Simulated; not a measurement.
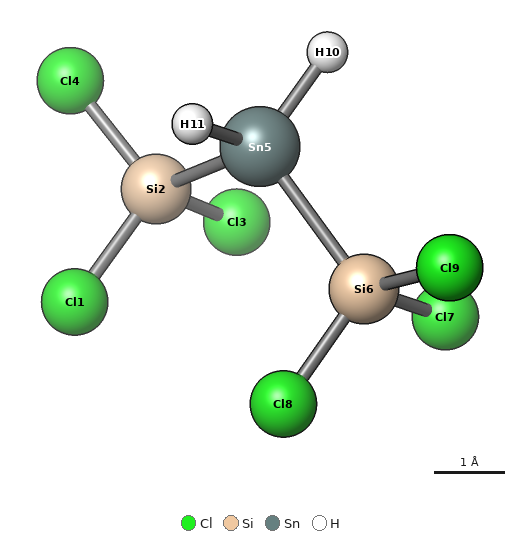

*The structure as given in the input (ball-and-stick view, seen at a tilt; atoms are numbered from 1 in the order of the input). Sticks mark near contacts.*

Bond lengths as drawn: Cl–Si 2.04 Å, H–Sn 1.70 Å and Si–Sn 2.56 Å.

Run report: SnSi2H2Cl6, molecular dynamics (part 1 of 2)

The run: molecular dynamics of SnSi2H2Cl6, SMILES Cl[Si](Cl)(Cl)[SnH2][Si](Cl)(Cl)Cl. Method and program: RKS r2SCAN/def2-SVP.

The geometry comes from this level: PBE0-D4/def2-TZVP. Figures and captions count atoms from 1; the log counts them from 0 in places.

**The input**
```yaml
crystal:
  periodic: [false, false, false]
  atoms:
    - {symbol: Cl, position_ang: [-2.934143, -0.232615, 0.829206]}
    - {symbol: Si, position_ang: [-1.239752, 0.665110, 1.529804]}
    - {symbol: Cl, position_ang: [-1.242961, 2.610015, 0.909071]}
    - {symbol: Cl, position_ang: [-1.301941, 0.644536, 3.572427]}
    - {symbol: Sn, position_ang: [0.836449, -0.543448, 0.641558]}
    - {symbol: Si, position_ang: [0.751820, -0.351419, -1.911117]}
    - {symbol: Cl, position_ang: [0.803311, 1.610074, -2.474674]}
    - {symbol: Cl, position_ang: [-0.974549, -1.176365, -2.623233]}
    - {symbol: Cl, position_ang: [2.329278, -1.310958, -2.787194]}
    - {symbol: H, position_ang: [2.243710, 0.210028, 1.232967]}
    - {symbol: H, position_ang: [0.794277, -2.181859, 1.101684]}
basis:
  gaussian: {orbitals: def2-SVP}
hamiltonian: {xc: {name: r2SCAN}}
md: {timestep: 2 fs, n_steps: 20, ensemble: nve, temperature: 1000, initial_velocities: maxwell_boltzmann, seed: 498}
```

Launch command:
```bash
dft run in.yaml --threads 4 --pin off --events-out ev --progress --plain --max-ram 66560MiB --backend cuda --devices 0, --max-vram 37GiB
```

**The program's output**
```
Functional definition: r2SCAN
  name "r2SCAN"
  cite "Furness, Kaplan, Ning, Perdew & Sun, J. Phys. Chem. Lett. 11, 8208 (2020) doi:10.1021/acs.jpclett.0c02405"
  cite "Furness, Kaplan, Ning, Perdew & Sun, J. Phys. Chem. Lett. 11, 9248 (2020) doi:10.1021/acs.jpclett.0c03077"
  parent r2scan
  parameter k0 = 0.174
  parameter k1 = 0.065
  parameter a1 = 4.9479
  exchange = r2scan_x(k0 = k0, k1 = k1, a1 = a1)
  correlation = r2scan_c
1969 factors; their error is unknown
mean field evaluation 1: about -96730.8219 eV, gradient 1.8e1 eV
mean field evaluation 2: about -96730.6140 eV, gradient 2.0e1 eV
mean field evaluation 4: about -96731.6771 eV, gradient 4.6e-1 eV
mean field evaluation 8: about -96731.5396 eV, gradient 1.1e-1 eV
mean field -96731.53967679 eV, -3554.8185161295 hartree, gradient 5.0e-5 eV, S^2 0.000000; 0 other end points of the search recorded, 0 dependent functions left out
the calculation of the forces begins
reference -96731.53968793 eV, -3554.8185165388 hartree; 77, 77 occupied and 103, 103 virtual orbitals, 1969 factors
md step     0: t =     0.00 fs  T =  1000.0 K  F+E_penalty+E_count = -96731.53967679 eV  E_kin = 1.163340 eV  conserved = -96730.37633680 eV  (26 SCF iters)
these checks for a lower state are left out or cut short: starts, cluster_reference, orbital_swaps, neighbouring_geometries, increment
1969 factors; their error is unknown
mean field evaluation 16: about -96731.5825 eV, gradient 5.6e0 eV
mean field -96731.47173494 eV, -3554.8160193126 hartree, gradient 1.3e-5 eV, S^2 0.000000; 0 other end points of the search recorded, 0 dependent functions left out
[... from here on the field's lines of each further geometry are left out, up to the last ...]
md step     1: t =     2.00 fs  T =   946.9 K  F+E_penalty+E_count = -96731.47173494 eV  E_kin = 1.101574 eV  conserved = -96730.37016130 eV  (30 SCF iters)
md step     2: t =     4.00 fs  T =   824.6 K  F+E_penalty+E_count = -96731.32083206 eV  E_kin = 0.959333 eV  conserved = -96730.36149952 eV  (30 SCF iters)
md step     3: t =     6.00 fs  T =   737.6 K  F+E_penalty+E_count = -96731.21777216 eV  E_kin = 0.858107 eV  conserved = -96730.35966495 eV  (30 SCF iters)
md step     4: t =     8.00 fs  T =   709.8 K  F+E_penalty+E_count = -96731.19128890 eV  E_kin = 0.825716 eV  conserved = -96730.36557262 eV  (30 SCF iters)
md step     5: t =    10.00 fs  T =   668.1 K  F+E_penalty+E_count = -96731.15058345 eV  E_kin = 0.777189 eV  conserved = -96730.37339482 eV  (30 SCF iters)
md step     6: t =    12.00 fs  T =   542.1 K  F+E_penalty+E_count = -96730.99646854 eV  E_kin = 0.630675 eV  conserved = -96730.36579396 eV  (30 SCF iters)
md step     7: t =    14.00 fs  T =   431.8 K  F+E_penalty+E_count = -96730.85399709 eV  E_kin = 0.502319 eV  conserved = -96730.35167797 eV  (30 SCF iters)
md step     8: t =    16.00 fs  T =   460.1 K  F+E_penalty+E_count = -96730.90056299 eV  E_kin = 0.535208 eV  conserved = -96730.36535525 eV  (31 SCF iters)
md step     9: t =    18.00 fs  T =   510.1 K  F+E_penalty+E_count = -96730.96575891 eV  E_kin = 0.593380 eV  conserved = -96730.37237873 eV  (30 SCF iters)
md step    10: t =    20.00 fs  T =   488.1 K  F+E_penalty+E_count = -96730.93192802 eV  E_kin = 0.567786 eV  conserved = -96730.36414206 eV  (30 SCF iters)
md step    11: t =    22.00 fs  T =   468.8 K  F+E_penalty+E_count = -96730.90347418 eV  E_kin = 0.545377 eV  conserved = -96730.35809739 eV  (31 SCF iters)
md step    12: t =    24.00 fs  T =   526.0 K  F+E_penalty+E_count = -96730.97218735 eV  E_kin = 0.611902 eV  conserved = -96730.36028502 eV  (31 SCF iters)
md step    13: t =    26.00 fs  T =   630.8 K  F+E_penalty+E_count = -96731.10344614 eV  E_kin = 0.733821 eV  conserved = -96730.36962529 eV  (30 SCF iters)
md step    14: t =    28.00 fs  T =   675.0 K  F+E_penalty+E_count = -96731.15996852 eV  E_kin = 0.785275 eV  conserved = -96730.37469340 eV  (30 SCF iters)
md step    15: t =    30.00 fs  T =   624.2 K  F+E_penalty+E_count = -96731.08733472 eV  E_kin = 0.726170 eV  conserved = -96730.36116456 eV  (30 SCF iters)
md step    16: t =    32.00 fs  T =   606.7 K  F+E_penalty+E_count = -96731.06488205 eV  E_kin = 0.705740 eV  conserved = -96730.35914171 eV  (30 SCF iters)
md step    17: t =    34.00 fs  T =   639.9 K  F+E_penalty+E_count = -96731.11770009 eV  E_kin = 0.744425 eV  conserved = -96730.37327547 eV  (28 SCF iters)
md step    18: t =    36.00 fs  T =   596.2 K  F+E_penalty+E_count = -96731.06368316 eV  E_kin = 0.693544 eV  conserved = -96730.37013925 eV  (30 SCF iters)
md step    19: t =    38.00 fs  T =   488.9 K  F+E_penalty+E_count = -96730.92954979 eV  E_kin = 0.568714 eV  conserved = -96730.36083541 eV  (30 SCF iters)
the calculation of the forces begins
reference -96730.85046720 eV, -3554.7931881443 hartree; 77, 77 occupied and 103, 103 virtual orbitals, 1969 factors
1969 factors; their error is unknown
mean field -96730.85045623 eV, -3554.7931877410 hartree, gradient 2.0e-5 eV, S^2 0.000000; 1 other end points of the search recorded, 0 dependent functions left out
the calculation of the forces begins
reference -96730.85046720 eV, -3554.7931881443 hartree; 77, 77 occupied and 103, 103 virtual orbitals, 1969 factors
md step    20: t =    40.00 fs  T =   423.5 K  F+E_penalty+E_count = -96730.85045623 eV  E_kin = 0.492631 eV  conserved = -96730.35782506 eV  (29 SCF iters)
```

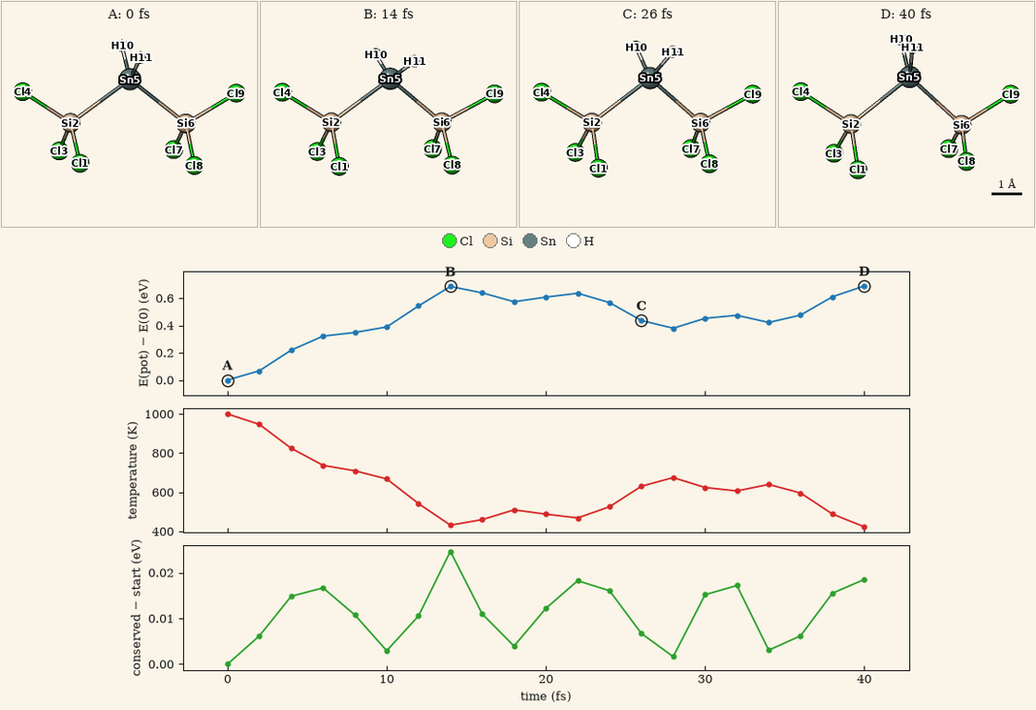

*Frames of the molecular dynamics (ball-and-stick, seen at a tilt) above the curves, on which the letters mark them.*

The trajectory kept here has 21 frames over 40 fs. The temperature starts at 1000 K, ranges from 423 to 1000 K and averages 561 K over the second half. The potential energy ends 0.689 eV above its first value. The conserved quantity stays within 0.025 eV. After an unweighted best fit of the last frame on the first, the root-mean-square displacement is 0.20 Å, and H11 has moved furthest (0.33 Å).

```
Total energy: -96730.85046720 eV, -3554.7931881443 hartree
Atom 0 at    -3.021085    -0.060998     0.644548 Å, force    -0.810700    -0.853715    -0.152213 eV/Å
Atom 1 at    -1.273335     0.552339     1.431295 Å, force     0.982220     1.977849     0.555340 eV/Å
Atom 2 at    -1.375684     2.625845     0.954168 Å, force     0.438118    -0.611628    -0.241319 eV/Å
Atom 3 at    -1.206050     0.751862     3.500730 Å, force    -0.210672    -0.588113     0.044700 eV/Å
Atom 4 at     0.910695    -0.641897     0.617924 Å, force     0.659936    -0.321499     1.497256 eV/Å
Atom 5 at     0.676110    -0.339189    -1.894015 Å, force     0.996658     1.123476     0.591784 eV/Å
Atom 6 at     0.820926     1.698272    -2.407686 Å, force    -0.487892    -0.760749     0.207825 eV/Å
Atom 7 at    -1.025255    -1.295386    -2.374931 Å, force    -0.831932    -0.204190    -0.585158 eV/Å
Atom 8 at     2.314412    -1.159575    -2.759320 Å, force     0.493514    -0.533996    -0.572582 eV/Å
Atom 9 at     2.417679     0.096429     1.308214 Å, force    -1.038941    -0.231376    -0.485182 eV/Å
Atom 10 at     0.961282    -2.279541     1.439007 Å, force    -0.190311     1.003941    -0.860452 eV/Å
Dipole moment:     0.208364    -0.479609    -0.167068 e Å
```

**Trajectory as extended XYZ (Å, eV, eV/Å), 21 frames, from step=0 to step=20**
```
11
Properties=species:S:1:pos:R:3:forces:R:3 step=0 time_fs=0.0 energy=-96731.53968 temperature=1000.0
Cl   -2.9341   -0.2326    0.8292   -0.3703  -0.2100  -0.1651
Si   -1.2398    0.6651    1.5298    0.3471  -0.2061  -0.1146
Cl   -1.2430    2.6100    0.9091    0.0123   0.4315  -0.1491
Cl   -1.3019    0.6445    3.5724   -0.0056  -0.0093   0.4593
Sn    0.8364   -0.5434    0.6416   -0.0940   0.0609  -0.0724
Si    0.7518   -0.3514   -1.9111    0.0427  -0.0465   0.4149
Cl    0.8033    1.6101   -2.4747    0.0109   0.4426  -0.1114
Cl   -0.9745   -1.1764   -2.6232   -0.3918  -0.1857  -0.1434
Cl    2.3293   -1.3110   -2.7872    0.3576  -0.2185  -0.1883
H     2.2437    0.2100    1.2330    0.0893   0.0427   0.0389
H     0.7943   -2.1819    1.1017    0.0018  -0.1016   0.0311
11
Properties=species:S:1:pos:R:3:forces:R:3 step=1 time_fs=2.0 energy=-96731.47173 temperature=946.9
Cl   -2.9419   -0.2227    0.8185   -0.1471  -0.1334  -0.0781
Si   -1.2295    0.6686    1.5241   -0.0147  -0.5789  -0.0891
Cl   -1.2530    2.6019    0.9163    0.0785   0.6893  -0.2629
Cl   -1.2976    0.6524    3.5641    0.0095  -0.0341   0.5075
Sn    0.8393   -0.5485    0.6385    0.5204  -0.2810   0.4026
Si    0.7542   -0.3396   -1.8933   -0.1611  -0.4190   0.0308
Cl    0.8057    1.6065   -2.4696   -0.0094   0.6571  -0.1634
Cl   -0.9834   -1.1866   -2.6142   -0.0754  -0.0165   0.0185
Cl    2.3282   -1.3023   -2.7868    0.2799  -0.1787  -0.1156
H     2.2574    0.3141    1.2533   -0.5274  -0.4638  -0.2230
H     0.8226   -2.2797    1.0039    0.0470   0.7589  -0.0272
11
Properties=species:S:1:pos:R:3:forces:R:3 step=2 time_fs=4.0 energy=-96731.32083 temperature=824.6
Cl   -2.9497   -0.2129    0.8077    0.0621  -0.0685   0.0045
Si   -1.2192    0.6714    1.5182   -0.3531  -0.9162  -0.0637
Cl   -1.2630    2.5946    0.9232    0.1369   0.9371  -0.3703
Cl   -1.2932    0.6601    3.5563    0.0249  -0.0615   0.5457
Sn    0.8424   -0.5536    0.6357    0.8212  -0.4269   0.6218
Si    0.7564   -0.3284   -1.8754   -0.3350  -0.7577  -0.3454
Cl    0.8081    1.6036   -2.4646   -0.0292   0.8518  -0.2126
Cl   -0.9923   -1.1969   -2.6051    0.2044   0.1387   0.1622
Cl    2.3274   -1.2938   -2.7865    0.2002  -0.1377  -0.0402
H     2.2509    0.4004    1.2651   -0.7848  -0.7864  -0.3501
H     0.8527   -2.3485    0.9050    0.0524   1.2272   0.0482
11
Properties=species:S:1:pos:R:3:forces:R:3 step=3 time_fs=6.0 energy=-96731.21777 temperature=737.6
Cl   -2.9576   -0.2032    0.7968    0.2432  -0.0187   0.0800
Si   -1.2094    0.6729    1.5122   -0.6498  -1.2031  -0.0520
Cl   -1.2728    2.5883    0.9296    0.1868   1.1560  -0.4639
Cl   -1.2889    0.6678    3.5491    0.0395  -0.0906   0.5767
Sn    0.8457   -0.5589    0.6330    0.8299  -0.3945   0.6509
Si    0.7581   -0.3182   -1.8579   -0.4841  -1.0348  -0.6955
Cl    0.8105    1.6016   -2.4599   -0.0484   1.0150  -0.2585
Cl   -1.0010   -1.2070   -2.5958    0.4416   0.2742   0.2814
Cl    2.3269   -1.2854   -2.7863    0.1261  -0.1009   0.0317
H     2.2144    0.4565    1.2635   -0.7254  -0.8943  -0.3450
H     0.8848   -2.3704    0.8080    0.0406   1.2918   0.1944
11
Properties=species:S:1:pos:R:3:forces:R:3 step=4 time_fs=8.0 energy=-96731.19129 temperature=709.8
Cl   -2.9651   -0.1935    0.7861    0.3899   0.0147   0.1464
Si   -1.2005    0.6727    1.5062   -0.9009  -1.4222  -0.0594
Cl   -1.2824    2.5833    0.9356    0.2301   1.3252  -0.5376
Cl   -1.2844    0.6755    3.5425    0.0530  -0.1212   0.5999
Sn    0.8493   -0.5642    0.6305    0.5596  -0.2068   0.5404
Si    0.7592   -0.3094   -1.8415   -0.6120  -1.2291  -1.0152
Cl    0.8129    1.6008   -2.4555   -0.0672   1.1359  -0.2981
Cl   -1.0092   -1.2168   -2.5863    0.6342   0.3867   0.3737
Cl    2.3265   -1.2772   -2.7860    0.0617  -0.0721   0.0965
H     2.1501    0.4785    1.2487   -0.3792  -0.7626  -0.2080
H     0.9185   -2.3427    0.7184    0.0307   0.9514   0.3615
11
Properties=species:S:1:pos:R:3:forces:R:3 step=5 time_fs=10.0 energy=-96731.15058 temperature=668.1
Cl   -2.9722   -0.1837    0.7756    0.5018   0.0312   0.2023
Si   -1.1928    0.6706    1.5001   -1.1109  -1.5521  -0.0806
Cl   -1.2917    2.5797    0.9410    0.2699   1.4252  -0.5874
Cl   -1.2800    0.6829    3.5366    0.0657  -0.1533   0.6115
Sn    0.8531   -0.5697    0.6282   -0.0098   0.1427   0.3216
Si    0.7594   -0.3024   -1.8264   -0.7181  -1.3311  -1.3108
Cl    0.8151    1.6012   -2.4514   -0.0862   1.2049  -0.3256
Cl   -1.0168   -1.2262   -2.5763    0.7840   0.4758   0.4409
Cl    2.3261   -1.2691   -2.7857    0.0075  -0.0521   0.1532
H     2.0712    0.4712    1.2259    0.2530  -0.3407   0.0733
H     0.9534   -2.2787    0.6426    0.0432   0.1494   0.5016
```

The run behind this (11 atoms in its input) took 32 s on one NVIDIA H100 GPU, with 4 threads of AMD EPYC 7R13. The host and GPU were shared with other jobs. The program was a development build.
